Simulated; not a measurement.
System: EuMg2Sb2, space group P-3m1.

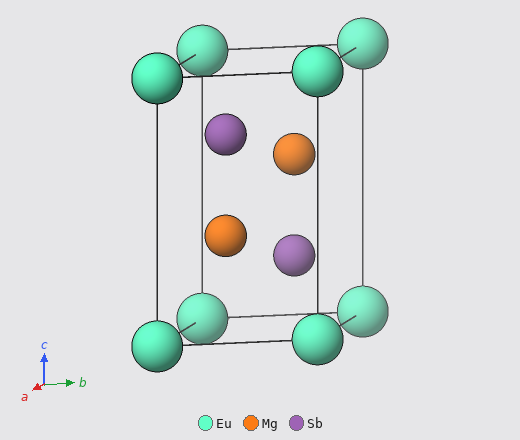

The structure (europium green, magnesium orange, antimony purple). Some periodic images of atoms are drawn too.

Symmetry: P-3m1, No. 164, trigonal system. Conventional cell: a = 4.695 Å, b = 4.695 Å, c = 7.724 Å, α = 90.00°, β = 90.00°, γ = 120.00°. Eu has 6 Sb at 3.34 Å nearest. Mg has 4 Sb at 2.86 to 2.92 Å nearest. Sb has 4 Mg at 2.86 to 2.92 Å and 3 Eu at 3.34 Å nearest. Farther neighbours are not listed.

```yaml
crystal:
  lattice:
    - [4.69500, 0.00000, 0.00000]
    - [-2.34750, 4.06599, 0.00000]
    - [0.00000, 0.00000, 7.72400]
  atoms:
    - { symbol: Eu, position: [0.00000, 0.00000, 0.00000] }
    - { symbol: Mg, position: [0.33333, 0.66667, 0.63080] }
    - { symbol: Mg, position: [0.66667, 0.33333, 0.36920] }
    - { symbol: Sb, position: [0.66667, 0.33333, 0.74710] }
    - { symbol: Sb, position: [0.33333, 0.66667, 0.25290] }
```

Method: PBEsol with U = 6 eV on Eu f; plane-wave spin-polarised DFT, collinear, default PAW files, self-consistent single point. Settings: cutoff 420 eV, 10×10×6 k-mesh, Fermi-Dirac occupations, smearing width 0.1 eV, search for lower states off, initial order ferro +, supercell matrix ([1, 0, 0], [0, 1, 0], [0, 0, 1]), start orbitals atoms, PAW set soft 2, starting moments 7 0 0 0 0 μB. The run is spin-polarised. Functional: PBEsol with U = 6 eV on Eu f. The cell is a database entry; whether it is the phase that this substance takes at low temperature was not checked, so the results belong to this structure alone. The program's own search for lower states was off in the run that this rests on. The 4f shell is half filled, so it carries no orbital moment to first order.

**Question.** Predict the site moment.

By Hund's rule a half-filled 4f shell holds seven parallel spins, so Eu carries about 7 μB. The site moments add up to 6.89 μB, near the cell's 7.00 μB; the rest lies between the atoms. Symmetry leaves 3 kinds of site among the 5 atoms, and equivalent atoms carry values of equal size. Of the site moment by atom, the largest in size is 6.95 μB, on Eu1.

Site moment by atom:

```tsv
atom	site moment (μB)
Eu1	6.95
Mg2	-0.01
Mg3	-0.01
Sb4	-0.02
Sb5	-0.02
```

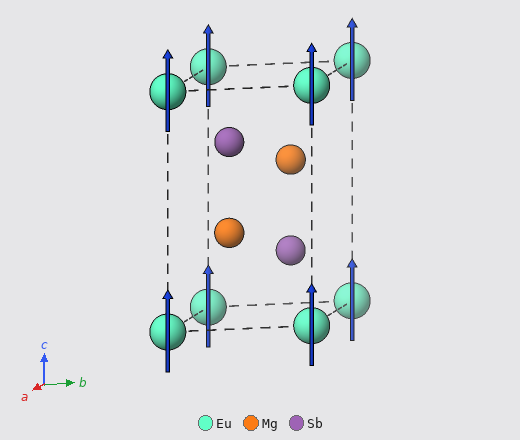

Site moment as arrows, the longest 6.95 μB. Up and down stand for the sign. Arrows give size and sign along the axis of quantisation, drawn up and down the page.

Run time: 24 s on 4 threads of Arm Neoverse V1, shared host (SCF, PBEsol+U, spin-polarised, EuMg2Sb2, 5 atoms, k-mesh 10×10×6, cutoff 420 eV).

[Logs and program files are shortened in this print: banners, set-up blocks, solver, clock and traceback lines can be left out without a mark of their own.]

[Logs are printed without paths, hosts, clocks, repeated set-up lines and the standing remarks that a program may print on its own settings, such as how far it seeks lower states.]

[Hosts, paths, dates, database ids (printed as entryN), source tags and the programs' standing remarks are cut or masked in the printed files.]

[Where a cell is said to come from a database of computed structures, the database is the Materials Project.]
